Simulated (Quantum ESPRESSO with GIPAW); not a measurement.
# YN: how strain moves the 89Y line

GIPAW runs (PBEsol, plane-wave PAW from pslibrary 1.0.0 recipes, cutoffs 55 and 340 Ry, one 10×10×7 mesh for all shielding runs; Quantum ESPRESSO with GIPAW, a patched development version; no spin-orbit coupling, no macroscopic shape term) on YN, space group P6_3/mmc before straining. The cell below is strained equally along all axes, and the atoms keep their fractional coordinates.

```
CELL_PARAMETERS angstrom
4.03987 0.00000 0.00000
-2.01994 3.49863 0.00000
0.00000 0.00000 4.92983
ATOMIC_POSITIONS crystal
Y 0.66667 0.33333 0.25000
Y 0.33333 0.66667 0.75000
N 0.66667 0.33333 0.75000
N 0.33333 0.66667 0.25000
```

The cell is a computed entry of the Materials Project; it need not be the form that is stable at ambient conditions.

The bonds are those of Y (atom 1; YN5). One row is withheld.

```
strain (%)  mean bond (Å)  σ_iso Y (ppm)  σ_iso N (ppm)  span Y (ppm)
      -1.5         2.3496        1728.86        -461.68         345.5
    -1.125         2.3586        1736.44        -461.02         344.2
     -0.75         2.3675              ?              ?             ?
         0         2.3854        1757.17        -459.50         339.6
    +0.375         2.3944        1763.45        -459.16         338.0
     +0.75         2.4033        1769.41        -458.91         336.3
      +1.5         2.4212        1780.34        -458.69         332.7
```

**Task.** Fit σ_iso of Y against strain, judge whether a straight line is enough, and predict the withheld row at -0.75 %.

1. With n = 6: Σx = 0.000, Σy = 10535.67, Σx² = 6.4688, Σxy = 112.076.

2. Slope b = (nΣxy − ΣxΣy)/(nΣx² − (Σx)²) = 17.33 ppm per %, intercept a = (Σy − bΣx)/n = 1755.94 ppm.

3. Residuals (run less line), in the order of the table: -1.10, -0.01, +1.23, +1.01, +0.47, -1.59 ppm. They bend in one sense; the largest is 3.1 % of the range of σ, so a quadratic term is needed: σ = 1757.18 + 17.158 x − 1.144 x², with residuals of 0.01 ppm or less.

4. At -0.75 % (inside the fitted range) the line gives 1742.95 ppm and the parabola 1743.67 ppm.

5. The run gives:

```csv
strain (%),mean bond (Å),σ_iso Y (ppm),σ_iso N (ppm),span Y (ppm)
-0.75,2.3675,1743.67,-460.42,342.7
```

Prediction less run: the line misses by -0.72 ppm, the parabola hits it to the digits shown. By the parabola, a strain of +1 % changes σ of Y by +16.01 ppm and one of −1 % by -18.30 ppm; the mean slope is +17.33 ppm per %, or 7.3 ppm for 0.01 Å of mean bond length. The shift moves the opposite way, scaled by the slope of a reference line. Over the table σ of N goes from -461.68 to -458.69 ppm. Zero strain is the database's lattice, not this functional's rest cell, and neither cutoff nor mesh was tested for the slopes. The omitted shape term, common to all sites, changes with strain too. This build of gipaw.x prints that it is not audited and that its numbers are no references by themselves.

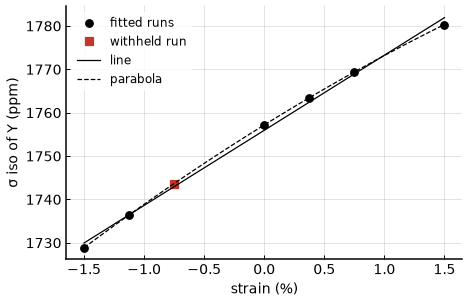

σ_iso of Y against strain.

Wall times in the study that this comes from, which may hold more runs than are used here (PBEsol, YN, 4 atoms, cutoff 55 Ry), all on 4 MPI ranks of Arm Neoverse V1, shared host:

| program | run | k-mesh | runs | wall time |
| --- | --- | --- | --- | --- |
| Quantum ESPRESSO's pw.x | SCF | 5×5×4 | 1 | 12 s |
| Quantum ESPRESSO's pw.x | SCF | 10×10×7 | 7 | 22 to 29 s each |
| Quantum ESPRESSO's gipaw.x | NMR shieldings | 10×10×7 | 7 | 5.9 to 6.6 min each |

Each time is that of one step. Some steps read the files of earlier runs, which need not all be listed here.

[Banner, clock, file and message-heading lines were taken out of the pw.x and gipaw.x logs.]

[Logs are printed without paths, hosts, clocks, repeated set-up lines and the standing remarks that a program may print on its own settings, such as how far it seeks lower states.]

[Hosts, paths, dates, database ids (printed as entryN), source tags and the programs' standing remarks are cut or masked in the printed files.]

[This study's Quantum ESPRESSO runs used a patched development version (8.0dev).]
